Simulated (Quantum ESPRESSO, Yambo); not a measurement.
SrCl2 (Fm-3m), treated twice.

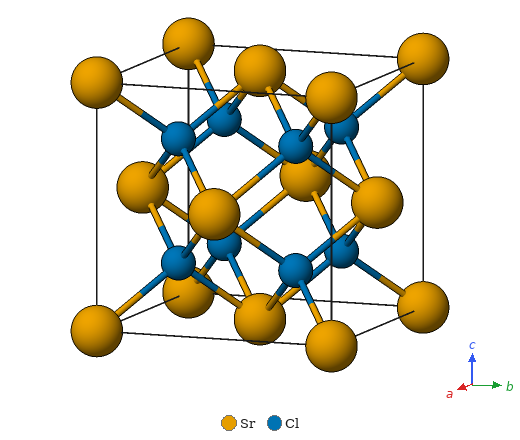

The structure (strontium orange, chlorine blue). Some periodic images of atoms are drawn too.

It takes space group Fm-3m (No. 225, cubic). Conventional cell: a = 6.977 Å, b = 6.977 Å, c = 6.977 Å, α = 90.00°, β = 90.00°, γ = 90.00°. Nearest to Sr lie 8 Cl at 3.02 Å. Nearest to Cl lie 4 Sr at 3.02 Å. Farther neighbours and most contacts between anions are not listed.

```cif
data_structure
_symmetry_space_group_name_H-M 'P 1'
_symmetry_Int_Tables_number 1
_cell_length_a 4.9333
_cell_length_b 4.9333
_cell_length_c 4.9333
_cell_angle_alpha 60.000
_cell_angle_beta 60.000
_cell_angle_gamma 60.000
_cell_volume 84.90
loop_
_atom_site_label
_atom_site_type_symbol
_atom_site_fract_x
_atom_site_fract_y
_atom_site_fract_z
_atom_site_occupancy
Sr1 Sr 0.00000 0.00000 0.00000 1
Cl2 Cl 0.25000 0.25000 0.25000 1
Cl3 Cl 0.75000 0.75000 0.75000 1
```

The cell and positions come from the Crystallography Open Database and are kept as given unless a step says otherwise.

The first (Yambo, G0W0 on PBE, norm-conserving files, 4×4×4 mesh, 101 bands, screening to 95.2 eV, Godby-Needs plasmon pole) moved the gap on the mesh from 5.34 eV to 7.47 eV.

Question: What gap does the second give (Yambo, evGW0 on PBE, norm-conserving files, 4×4×4 mesh, 101 bands, screening to 95.2 eV, Godby-Needs plasmon pole, carried to self-consistency)?

7.74 eV, that is +0.27 eV from the first. Updating the levels in G widens the gap a little.

The many-body steps are scalar-relativistic: spin-orbit coupling is not in them.

Measured cost of this study's runs, whether or not they are used above (PBE, SrCl2, 3 atoms, cutoff 56 Ry), all on 4 MPI ranks of Arm Neoverse V1, shared host:

| program | run | k-mesh | bands | wall time |
| --- | --- | --- | --- | --- |
| Quantum ESPRESSO's pw.x | SCF | 6×6×6 | – | 7.4 s |
| Quantum ESPRESSO's pw.x | states at fixed density | 4×4×4 | 101 | 8.3 s |

Each time is that of one step. Some steps read the files of earlier runs, which need not all be listed here.

[Paths, hosts, dates, memory and timing lines, banners, echoed tables and standing remarks are left out of the program output.]

[Logs are printed without paths, hosts, clocks, repeated set-up lines and the standing remarks that a program may print on its own settings, such as how far it seeks lower states.]

[Runs of the session that timed out or met a known fault of the program may be left out.]

[Hosts, paths, dates, database ids (printed as entryN), source tags and the programs' standing remarks are cut or masked in the printed files.]

[This study's Quantum ESPRESSO runs used version 7.5.]
